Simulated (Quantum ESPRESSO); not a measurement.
# NaF (Villiaumite): vibrational entropy S against temperature, fitted and tested on a withheld row

System: NaF (Villiaumite), 1 Na and 1 F in the cell, space group Fm-3m. Cell as run: a = 3.183, b = 3.183, c = 3.183 Å, angles 60.0, 60.0, 60.0°, 2 atoms. From the study “NaF (Villiaumite): phonons by linear response”.

Method: DFT LDA, scalar-relativistic, plane waves, PseudoDojo norm-conserving pseudopotentials (Quantum ESPRESSO 7.5). Settings shared by all rows: cutoff 97 Ry, 8×8×8 k-mesh, fixed occupations, 4×4×4 q-mesh, acoustic sum rule “simple”, DOS mesh 17×17×17. These are harmonic frequencies at zero temperature: anharmonic shifts and linewidths and thermal expansion are left out.

Harmonic thermodynamic functions per atom, summed over the density of states scaled to three modes an atom; melting is ignored.

Results; the value marked ? is withheld:

```tsv
temperature (K)	vibrational entropy S (J/mol-atom/K)
0	0.00
50	0.78
100	4.94
200	15.56
300	24.06
400	30.62
500	35.90
600	?
700	44.04
800	47.30
900	50.20
1000	52.79
```

**Question.** Choose a law, fit it, and give the withheld vibrational entropy S (temperature = 600 K).

**Law.** At high temperature the harmonic entropy is S = 3R [ln(T/θ₀) + 1] + b/T², with kθ₀ the geometric mean of ħω, so S − 3R ln T is a straight line in 1/T² (3R = 24.943 J/(mol K), T in K). Only rows from 300 K up are used. In symbols, S − 3R ln T = c0 + c1 (10⁴/T²), with vibrational entropy S in J/mol-atom/K.

**Fit.** Least squares on 7 rows: the means are 0.0388556 for 10⁴/T² and -119.135 for S − 3R ln T; the sums about the means are Sxx = 0.00819644 and Sxy = 0.105201. So c1 = Sxy/Sxx = 12.835 and c0 = -119.135 − c1 × 0.0388556 = -119.634.

```tsv
temperature (K)	10⁴/T²	S − 3R ln T	computed	fit	computed − fit
300	0.11111	-118.2117	24.06	24.064	-0.004
400	0.0625	-118.8275	30.62	30.616	0.004
500	0.04	-119.1135	35.90	35.893	0.007
700	0.020408	-119.3662	44.04	44.034	0.006
800	0.015625	-119.4369	47.30	47.303	-0.003
900	0.012346	-119.4749	50.20	50.199	0.001
1000	0.01	-119.5129	52.79	52.797	-0.007
```

The intercept is 3R (1 − ln θ₀), so θ₀ = exp(1 − c0/3R) = 329 K, or 229 cm⁻¹.

**Prediction.** At temperature = 600 K, 10⁴/T² = 0.027778, the fit gives S − 3R ln T = -119.2775, so the law predicts 40.284 J/mol-atom/K. The computed value is 40.29 J/mol-atom/K, within one unit of its last digit of the prediction. The row lies between fitted rows, so this is an interpolation.

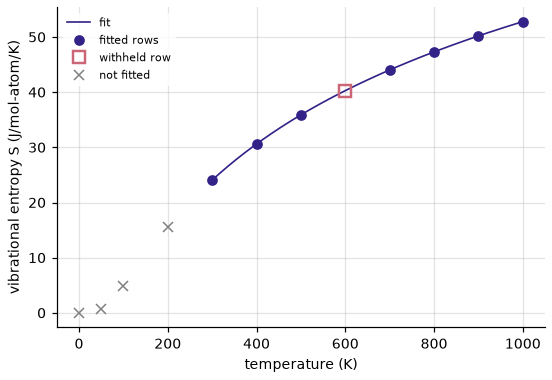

The rows, the fitted law and the withheld row.

Measured cost of this study's runs, whether or not they are used above (LDA, NaF, 2 atoms, k-mesh 8×8×8, cutoff 97 Ry), on shared hosts:

| program | run | q-mesh | hardware | wall time |
| --- | --- | --- | --- | --- |
| Quantum ESPRESSO's pw.x | SCF | – | 4 MPI ranks of Intel Xeon at 2.50GHz (Skylake/Cascade Lake) | 10 s |
| Quantum ESPRESSO's ph.x | phonons by linear response | 4×4×4 | 4 MPI ranks of Intel Xeon at 2.50GHz (Skylake/Cascade Lake) | 48 min |
| Quantum ESPRESSO's matdyn.x | phonon density of states | 4×4×4 | 1 thread of Intel Xeon at 2.50GHz (Skylake/Cascade Lake) | 12 s |

Each time is that of one step. Some steps read the files of earlier runs, which need not all be listed here.

[Host names and launcher messages were left out of these logs when they were recorded.]

[Logs are printed without paths, hosts, clocks, repeated set-up lines and the standing remarks that a program may print on its own settings, such as how far it seeks lower states.]

[Hosts, paths, dates, database ids (printed as entryN), source tags and the programs' standing remarks are cut or masked in the printed files.]
